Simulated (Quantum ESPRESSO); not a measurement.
# MnPd: a ladder in cutoff, mesh and threshold together

Wanted: the cheapest choice of cutoff, mesh and threshold together that holds the magnetic results of MnPd.

Calculated with Quantum ESPRESSO 7.5; PBEsol; plane waves with GBRV 1.5 PBEsol potentials, no spin-orbit coupling (settings of the first rung).

## 1. Starting point

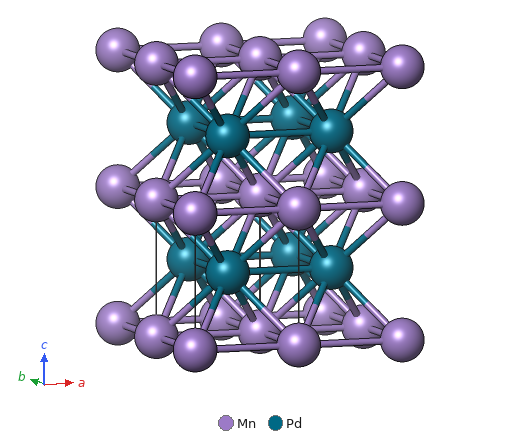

The starting structure, seen slightly off an axis (manganese light purple, palladium blue). 2×2×2 cells are drawn. Some periodic images of atoms are drawn too.

Coordinates:

```cif
data_structure
_symmetry_space_group_name_H-M 'P 1'
_symmetry_Int_Tables_number 1
_cell_length_a 2.8770
_cell_length_b 2.8770
_cell_length_c 3.5850
_cell_angle_alpha 90.000
_cell_angle_beta 90.000
_cell_angle_gamma 90.000
_cell_volume 29.67
loop_
_atom_site_label
_atom_site_type_symbol
_atom_site_fract_x
_atom_site_fract_y
_atom_site_fract_z
_atom_site_occupancy
Mn1 Mn 0.00000 0.00000 0.00000 1
Pd2 Pd 0.50000 0.50000 0.50000 1
```

The cell comes from the Crystallography Open Database.

## 2. Rung 1, start ferro +

pw.in reads:

```
&CONTROL
  calculation = 'scf'
  prefix = 'pwscf'
  outdir = './tmp'
  pseudo_dir = './pseudo'
  disk_io = 'nowf'
/
&SYSTEM
  ibrav = 0
  nat = 2
  ntyp = 2
  ecutwfc = 22
  ecutrho = 154
  nbnd = 24
  occupations = 'smearing'
  smearing = 'fd'
  degauss = 0.00999582
  nspin = 2
  starting_magnetization(1) = 0.2333
  starting_magnetization(2) = 0
/
&ELECTRONS
  conv_thr = 2d-06
  electron_maxstep = 150
  mixing_beta = 0.3
/
ATOMIC_SPECIES
Mn     54.9380 mn_pbesol_v1.5.uspp.F.UPF
Pd    106.4200 pd_pbesol_v1.4.uspp.F.UPF
CELL_PARAMETERS bohr
   5.4367420605    0.0000000000    0.0000000000
   0.0000000000    5.4367420605    0.0000000000
   0.0000000000    0.0000000000    6.7746681568
ATOMIC_POSITIONS crystal
Mn      0.0000000000    0.0000000000    0.0000000000
Pd      0.5000000000    0.5000000000    0.5000000000
K_POINTS automatic
4 4 4 0 0 0
```

Run with:

```
$ OMP_NUM_THREADS=1 mpirun -n 2 pw.x -nk 2 -in pw.in > pw.out
```

The log of the run:

```text
Program PWSCF v.7.5 starts

     Message from routine setup:
     using ibrav=0 with symmetry is DISCOURAGED, use correct ibrav instead

     K-points division:     npool     =       2
     Subspace diagonalization in iterative solution of the eigenvalue problem:

     bravais-lattice index     =            0
     lattice parameter (alat)  =       5.4367  a.u.
     unit-cell volume          =     200.2468 (a.u.)^3
     number of atoms/cell      =            2
     number of atomic types    =            2
     number of electrons       =        31.00
     number of Kohn-Sham states=           24
     kinetic-energy cutoff     =      22.0000  Ry
     charge density cutoff     =     154.0000  Ry
     scf convergence threshold =      2.0E-06
     mixing beta               =       0.3000
     number of iterations used =            8  plain     mixing
     Exchange-correlation= SLA  PW   PSX  PSC
                           (   1   4  10   8   0   0   0)

     celldm(1)=   5.436742  celldm(2)=   0.000000  celldm(3)=   0.000000
     celldm(4)=   0.000000  celldm(5)=   0.000000  celldm(6)=   0.000000

     crystal axes: (cart. coord. in units of alat)
               a(1) = (   1.000000   0.000000   0.000000 )
               a(2) = (   0.000000   1.000000   0.000000 )
               a(3) = (   0.000000   0.000000   1.246090 )

     reciprocal axes: (cart. coord. in units 2 pi/alat)
               b(1) = (  1.000000  0.000000  0.000000 )
               b(2) = (  0.000000  1.000000  0.000000 )
               b(3) = (  0.000000  0.000000  0.802510 )

     PseudoPot. # 1 for Mn read from file:
     mn_pbesol_v1.5.uspp.F.UPF
     Pseudo is Ultrasoft + core correction, Zval = 15.0

     PseudoPot. # 2 for Pd read from file:
     pd_pbesol_v1.4.uspp.F.UPF
     Pseudo is Ultrasoft + core correction, Zval = 16.0

     atomic species   valence    mass     pseudopotential
     Mn               15.00    54.93800     Mn( 1.00)
     Pd               16.00   106.42000     Pd( 1.00)

     Starting magnetic structure
     atomic species   magnetization
     Mn              0.233
     Pd              0.000

     16 Sym. Ops., with inversion, found

   Cartesian axes

     site n.     atom                  positions (alat units)
         1        Mn     tau(   1) = (   0.0000000   0.0000000   0.0000000  )
         2        Pd     tau(   2) = (   0.5000000   0.5000000   0.6230448  )

     number of k points=    18  Fermi-Dirac smearing, width (Ry)=  0.0100
                       cart. coord. in units 2pi/alat
        k(    1) = (   0.0000000   0.0000000   0.0000000), wk =   0.0156250
        k(    2) = (   0.0000000   0.0000000   0.2006276), wk =   0.0312500
        k(    3) = (   0.0000000   0.0000000  -0.4012552), wk =   0.0156250
        k(    4) = (   0.0000000   0.2500000   0.0000000), wk =   0.0625000
        k(    5) = (   0.0000000   0.2500000   0.2006276), wk =   0.1250000
        [... 13 further k-points ...]

     Dense  grid:     6463 G-vectors     FFT dimensions: (  24,  24,  27)

     Smooth grid:     2777 G-vectors     FFT dimensions: (  18,  18,  24)

     Check: negative core charge=   -0.000051
     Generating pointlists ...
     new r_m :   0.3888 (alat units)  2.1136 (a.u.) for type    1
     new r_m :   0.3888 (alat units)  2.1136 (a.u.) for type    2

     Initial potential from superposition of free atoms

     starting charge      29.9999, renormalised to      31.0000

     negative rho (up, down):  3.902E-02 3.909E-02
     Starting wfcs are   25 randomized atomic wfcs

     Self-consistent Calculation

     iteration #  1     ecut=    22.00 Ry     beta= 0.30
     Davidson diagonalization with overlap
     ethr =  1.00E-02,  avg # of iterations =  3.5

     negative rho (up, down):  3.992E-02 4.000E-02

     total energy              =    -407.43610920 Ry
     estimated scf accuracy    <       5.14707439 Ry

     total magnetization       =     2.58 Bohr mag/cell
     absolute magnetization    =     2.69 Bohr mag/cell

     iteration #  2     ecut=    22.00 Ry     beta= 0.30
     Davidson diagonalization with overlap
     ethr =  1.00E-02,  avg # of iterations =  2.0

     negative rho (up, down):  4.128E-02 4.134E-02

     total energy              =    -408.02318799 Ry
     estimated scf accuracy    <       3.46899809 Ry

     total magnetization       =     2.72 Bohr mag/cell
     absolute magnetization    =     2.76 Bohr mag/cell

     [... further iterations left out ...]

     iteration # 10     ecut=    22.00 Ry     beta= 0.30
     Davidson diagonalization with overlap
     ethr =  8.21E-08,  avg # of iterations =  1.7

     negative rho (up, down):  4.522E-02 4.563E-02

     total energy              =    -408.58981015 Ry
     estimated scf accuracy    <       0.00000385 Ry

     total magnetization       =     4.35 Bohr mag/cell
     absolute magnetization    =     4.41 Bohr mag/cell

     iteration # 11     ecut=    22.00 Ry     beta= 0.30
     Davidson diagonalization with overlap
     ethr =  1.24E-08,  avg # of iterations =  1.2

     negative rho (up, down):  4.523E-02 4.565E-02

     Magnetic moment per site  (integrated on atomic sphere of radius R)
     atom   1 (R=0.389)  charge= 13.5503  magn=  3.8733
     atom   2 (R=0.389)  charge= 14.3487  magn=  0.3345

     End of self-consistent calculation

     [... lines left out ...]
     the Fermi energy is    16.7892 ev

!    total energy              =    -408.58981043 Ry
     estimated scf accuracy    <       0.00000099 Ry
     smearing contrib. (-TS)   =      -0.00597678 Ry
     internal energy E=F+TS    =    -408.58383365 Ry

     The total energy is F=E-TS. E is the sum of the following terms:
     one-electron contribution =    -143.71889004 Ry
     hartree contribution      =      91.38825555 Ry
     xc contribution           =     -57.24081400 Ry
     ewald contribution        =    -299.01238515 Ry

     total magnetization       =     4.35 Bohr mag/cell
     absolute magnetization    =     4.41 Bohr mag/cell

     convergence has been achieved in  11 iterations

=------------------------------------------------------------------------------=
   JOB DONE.
=------------------------------------------------------------------------------=
```

Wall time 3.7 s (2 MPI ranks of Intel Xeon 6975P-C (Granite Rapids), shared host); peak memory 0.14 GiB.

Spin moment in the atom's sphere by atom:

```
atom  spin moment in the atom's sphere (μB)
 Mn1                                   3.87
 Pd2                                   0.33
```

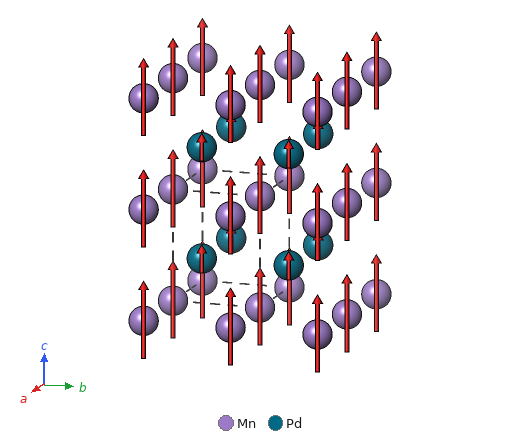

Spin moment in the atom's sphere as arrows, the longest 3.87 μB. Up and down stand for the sign. Arrows give size and sign along the axis of quantisation, drawn up and down the page. Each arrow also spans its atom, so small moments look longer than they are. 2×2×2 cells are drawn. Some periodic images of atoms are drawn too.

Numbers from this step:

- magnetization: 4.352 μB
- final state: ferromagnetic

## 3. Rung 1, start antiferro q=(0,1/2,0) +-

The wavevector q is in fractions of the reciprocal vectors of the crystal's primitive cell, as the cells of these inputs are built from it; moments change sign between cells as cos(2π q·R).

pw.in reads:

```
&CONTROL
  calculation = 'scf'
  prefix = 'pwscf'
  outdir = './tmp'
  pseudo_dir = './pseudo'
  disk_io = 'nowf'
/
&SYSTEM
  ibrav = 0
  nat = 4
  ntyp = 3
  ecutwfc = 22
  ecutrho = 154
  nbnd = 41
  occupations = 'smearing'
  smearing = 'fd'
  degauss = 0.00999582
  nspin = 2
  starting_magnetization(1) = 0.2333
  starting_magnetization(2) = -0.2333
  starting_magnetization(3) = 0
/
&ELECTRONS
  conv_thr = 4d-06
  electron_maxstep = 150
  mixing_beta = 0.3
/
ATOMIC_SPECIES
Mn1    54.9380 mn_pbesol_v1.5.uspp.F.UPF
Mn2    54.9380 mn_pbesol_v1.5.uspp.F.UPF
Pd    106.4200 pd_pbesol_v1.4.uspp.F.UPF
CELL_PARAMETERS bohr
   5.4367420605    0.0000000000    0.0000000000
   0.0000000000   10.8734841211    0.0000000000
   0.0000000000    0.0000000000    6.7746681568
ATOMIC_POSITIONS crystal
Mn1     0.0000000000    0.0000000000    0.0000000000
Mn2     0.0000000000    0.5000000000    0.0000000000
Pd      0.5000000000    0.2500000000    0.5000000000
Pd      0.5000000000    0.7500000000    0.5000000000
K_POINTS automatic
4 2 4 0 0 0
```

The log of the run:

```text
     [... lines left out ...]
Program PWSCF v.7.5 starts
     [... lines left out ...]
     number of atoms/cell      =            4
     [... lines left out ...]
     number of electrons       =        62.00
     number of Kohn-Sham states=           41
     kinetic-energy cutoff     =      22.0000  Ry
     charge density cutoff     =     154.0000  Ry
     scf convergence threshold =      4.0E-06
     [... lines left out ...]
      8 Sym. Ops., with inversion, found
     [... lines left out ...]
     number of k points=    18  Fermi-Dirac smearing, width (Ry)=  0.0100
     [... lines left out ...]
     iteration # 11     ecut=    22.00 Ry     beta= 0.30
     [... lines left out ...]
     Magnetic moment per site  (integrated on atomic sphere of radius R)
     atom   1 (R=0.389)  charge= 13.5464  magn=  3.8451
     atom   2 (R=0.389)  charge= 13.5468  magn= -3.8450
     atom   3 (R=0.389)  charge= 14.3468  magn= -0.0000
     atom   4 (R=0.389)  charge= 14.3468  magn= -0.0000
     [... lines left out ...]
     the Fermi energy is    16.7477 ev
!    total energy              =    -817.19640406 Ry
     estimated scf accuracy    <       0.00000234 Ry
     smearing contrib. (-TS)   =      -0.00854566 Ry
     [... lines left out ...]
     total magnetization       =     0.00 Bohr mag/cell
     absolute magnetization    =     8.24 Bohr mag/cell
     convergence has been achieved in  11 iterations
```

It took 8.6 s on 2 MPI ranks; peak memory 0.18 GiB.

Spin moment in the atom's sphere by atom:

```
atom  spin moment in the atom's sphere (μB)
 Mn1                                   3.85
 Mn2                                  -3.85
 Pd3                                   0.00
 Pd4                                   0.00
```

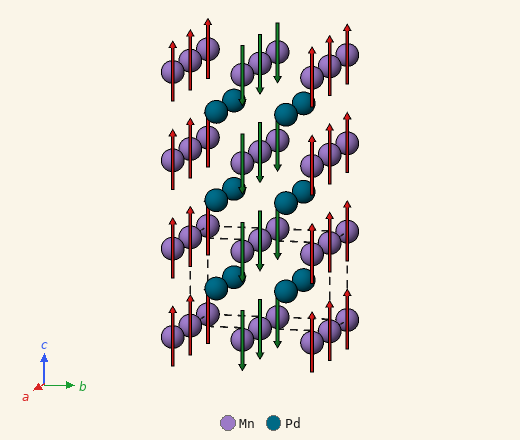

Spin moment in the atom's sphere as arrows, the longest 3.85 μB. Up and down stand for the sign. Arrows give size and sign along the axis of quantisation, drawn up and down the page. The two directions have two colours. 2×1×3 cells are drawn. Some periodic images of atoms are drawn too.

This step gave:

| Quantity | Value |
| --- | --- |
| magnetization | 0 μB |
| final state | antiferromagnetic |

## 4. Rung 2, start ferro +

pw.in reads:

```
&CONTROL
  calculation = 'scf'
  prefix = 'pwscf'
  outdir = './tmp'
  pseudo_dir = './pseudo'
  disk_io = 'nowf'
/
&SYSTEM
  ibrav = 0
  nat = 2
  ntyp = 2
  ecutwfc = 30
  ecutrho = 210
  nbnd = 24
  occupations = 'smearing'
  smearing = 'fd'
  degauss = 0.00999582
  nspin = 2
  starting_magnetization(1) = 0.2333
  starting_magnetization(2) = 0
/
&ELECTRONS
  conv_thr = 2d-07
  electron_maxstep = 150
  mixing_beta = 0.3
/
ATOMIC_SPECIES
Mn     54.9380 mn_pbesol_v1.5.uspp.F.UPF
Pd    106.4200 pd_pbesol_v1.4.uspp.F.UPF
CELL_PARAMETERS bohr
   5.4367420605    0.0000000000    0.0000000000
   0.0000000000    5.4367420605    0.0000000000
   0.0000000000    0.0000000000    6.7746681568
ATOMIC_POSITIONS crystal
Mn      0.0000000000    0.0000000000    0.0000000000
Pd      0.5000000000    0.5000000000    0.5000000000
K_POINTS automatic
6 6 6 0 0 0
```

The log of the run:

```text
     [... lines left out ...]
Program PWSCF v.7.5 starts
     [... lines left out ...]
     number of atoms/cell      =            2
     [... lines left out ...]
     number of electrons       =        31.00
     number of Kohn-Sham states=           24
     kinetic-energy cutoff     =      30.0000  Ry
     charge density cutoff     =     210.0000  Ry
     scf convergence threshold =      2.0E-07
     [... lines left out ...]
     16 Sym. Ops., with inversion, found
     [... lines left out ...]
     number of k points=    40  Fermi-Dirac smearing, width (Ry)=  0.0100
     [... lines left out ...]
     iteration # 12     ecut=    30.00 Ry     beta= 0.30
     [... lines left out ...]
     Magnetic moment per site  (integrated on atomic sphere of radius R)
     atom   1 (R=0.389)  charge= 13.5453  magn=  3.8591
     atom   2 (R=0.389)  charge= 14.3749  magn=  0.3574
     [... lines left out ...]
     the Fermi energy is    16.7181 ev
!    total energy              =    -409.68603122 Ry
     estimated scf accuracy    <       0.00000001 Ry
     smearing contrib. (-TS)   =      -0.00568438 Ry
     [... lines left out ...]
     total magnetization       =     4.35 Bohr mag/cell
     absolute magnetization    =     4.41 Bohr mag/cell
     convergence has been achieved in  12 iterations
```

Wall time 5.7 s (2 MPI ranks); peak memory 0.16 GiB.

Numbers from this step:

* magnetization: 4.348 μB
* final state: ferromagnetic
* largest moment: 3.859 μB

## 5. Rung 2, start antiferro q=(0,1/2,0) +-

pw.in reads:

```
&CONTROL
  calculation = 'scf'
  prefix = 'pwscf'
  outdir = './tmp'
  pseudo_dir = './pseudo'
  disk_io = 'nowf'
/
&SYSTEM
  ibrav = 0
  nat = 4
  ntyp = 3
  ecutwfc = 30
  ecutrho = 210
  nbnd = 41
  occupations = 'smearing'
  smearing = 'fd'
  degauss = 0.00999582
  nspin = 2
  starting_magnetization(1) = 0.2333
  starting_magnetization(2) = -0.2333
  starting_magnetization(3) = 0
/
&ELECTRONS
  conv_thr = 4d-07
  electron_maxstep = 150
  mixing_beta = 0.3
/
ATOMIC_SPECIES
Mn1    54.9380 mn_pbesol_v1.5.uspp.F.UPF
Mn2    54.9380 mn_pbesol_v1.5.uspp.F.UPF
Pd    106.4200 pd_pbesol_v1.4.uspp.F.UPF
CELL_PARAMETERS bohr
   5.4367420605    0.0000000000    0.0000000000
   0.0000000000   10.8734841211    0.0000000000
   0.0000000000    0.0000000000    6.7746681568
ATOMIC_POSITIONS crystal
Mn1     0.0000000000    0.0000000000    0.0000000000
Mn2     0.0000000000    0.5000000000    0.0000000000
Pd      0.5000000000    0.2500000000    0.5000000000
Pd      0.5000000000    0.7500000000    0.5000000000
K_POINTS automatic
6 3 6 0 0 0
```

The log of the run:

```text
     [... lines left out ...]
Program PWSCF v.7.5 starts
     [... lines left out ...]
     number of atoms/cell      =            4
     [... lines left out ...]
     number of electrons       =        62.00
     number of Kohn-Sham states=           41
     kinetic-energy cutoff     =      30.0000  Ry
     charge density cutoff     =     210.0000  Ry
     scf convergence threshold =      4.0E-07
     [... lines left out ...]
      8 Sym. Ops., with inversion, found
     [... lines left out ...]
     number of k points=    32  Fermi-Dirac smearing, width (Ry)=  0.0100
     [... lines left out ...]
     iteration # 12     ecut=    30.00 Ry     beta= 0.30
     [... lines left out ...]
     Magnetic moment per site  (integrated on atomic sphere of radius R)
     atom   1 (R=0.389)  charge= 13.5430  magn=  3.8176
     atom   2 (R=0.389)  charge= 13.5432  magn= -3.8176
     atom   3 (R=0.389)  charge= 14.3723  magn=  0.0000
     atom   4 (R=0.389)  charge= 14.3723  magn=  0.0000
     [... lines left out ...]
     the Fermi energy is    16.7057 ev
!    total energy              =    -819.39179020 Ry
     estimated scf accuracy    <       0.00000005 Ry
     smearing contrib. (-TS)   =      -0.00838734 Ry
     [... lines left out ...]
     total magnetization       =     0.00 Bohr mag/cell
     absolute magnetization    =     8.19 Bohr mag/cell
     convergence has been achieved in  12 iterations
```

Wall time 16 s (2 MPI ranks); peak memory 0.24 GiB.

This step gave:

```
magnetization  : 0 μB
final state    : antiferromagnetic
largest moment : 3.818 μB
```

## 6. Rung 3, start ferro +

pw.in reads:

```
&CONTROL
  calculation = 'scf'
  prefix = 'pwscf'
  outdir = './tmp'
  pseudo_dir = './pseudo'
  disk_io = 'nowf'
/
&SYSTEM
  ibrav = 0
  nat = 2
  ntyp = 2
  ecutwfc = 40
  ecutrho = 280
  nbnd = 24
  occupations = 'smearing'
  smearing = 'fd'
  degauss = 0.00999582
  nspin = 2
  starting_magnetization(1) = 0.2333
  starting_magnetization(2) = 0
/
&ELECTRONS
  conv_thr = 4d-09
  electron_maxstep = 150
  mixing_beta = 0.3
/
ATOMIC_SPECIES
Mn     54.9380 mn_pbesol_v1.5.uspp.F.UPF
Pd    106.4200 pd_pbesol_v1.4.uspp.F.UPF
CELL_PARAMETERS bohr
   5.4367420605    0.0000000000    0.0000000000
   0.0000000000    5.4367420605    0.0000000000
   0.0000000000    0.0000000000    6.7746681568
ATOMIC_POSITIONS crystal
Mn      0.0000000000    0.0000000000    0.0000000000
Pd      0.5000000000    0.5000000000    0.5000000000
K_POINTS automatic
10 10 10 0 0 0
```

The log of the run:

```text
     [... lines left out ...]
Program PWSCF v.7.5 starts
     [... lines left out ...]
     number of atoms/cell      =            2
     [... lines left out ...]
     number of electrons       =        31.00
     number of Kohn-Sham states=           24
     kinetic-energy cutoff     =      40.0000  Ry
     charge density cutoff     =     280.0000  Ry
     scf convergence threshold =      4.0E-09
     [... lines left out ...]
     16 Sym. Ops., with inversion, found
     [... lines left out ...]
     number of k points=   126  Fermi-Dirac smearing, width (Ry)=  0.0100
     [... lines left out ...]
     iteration # 13     ecut=    40.00 Ry     beta= 0.30
     [... lines left out ...]
     Magnetic moment per site  (integrated on atomic sphere of radius R)
     atom   1 (R=0.389)  charge= 13.5416  magn=  3.8632
     atom   2 (R=0.389)  charge= 14.3814  magn=  0.3517
     [... lines left out ...]
     the Fermi energy is    16.7017 ev
!    total energy              =    -409.73339693 Ry
     estimated scf accuracy    <          1.5E-09 Ry
     smearing contrib. (-TS)   =      -0.00466602 Ry
     [... lines left out ...]
     total magnetization       =     4.34 Bohr mag/cell
     absolute magnetization    =     4.41 Bohr mag/cell
     convergence has been achieved in  13 iterations
```

Wall time 32 s (2 MPI ranks); peak memory 0.25 GiB; 64 s of CPU time.

This step gave:

| Quantity | Value |
| --- | --- |
| magnetization | 4.337 μB |
| final state | ferromagnetic |
| largest moment | 3.863 μB |

(Part 1 of 2 ends here.)

[Logs and program files are shortened in this print: banners, set-up blocks, solver, clock and traceback lines can be left out without a mark of their own.]

[Logs are printed without paths, hosts, clocks, repeated set-up lines and the standing remarks that a program may print on its own settings, such as how far it seeks lower states.]

[Hosts, paths, dates, database ids (printed as entryN), source tags and the programs' standing remarks are cut or masked in the printed files.]

[Where a cell is said to come from a database of computed structures, the database is the Materials Project.]
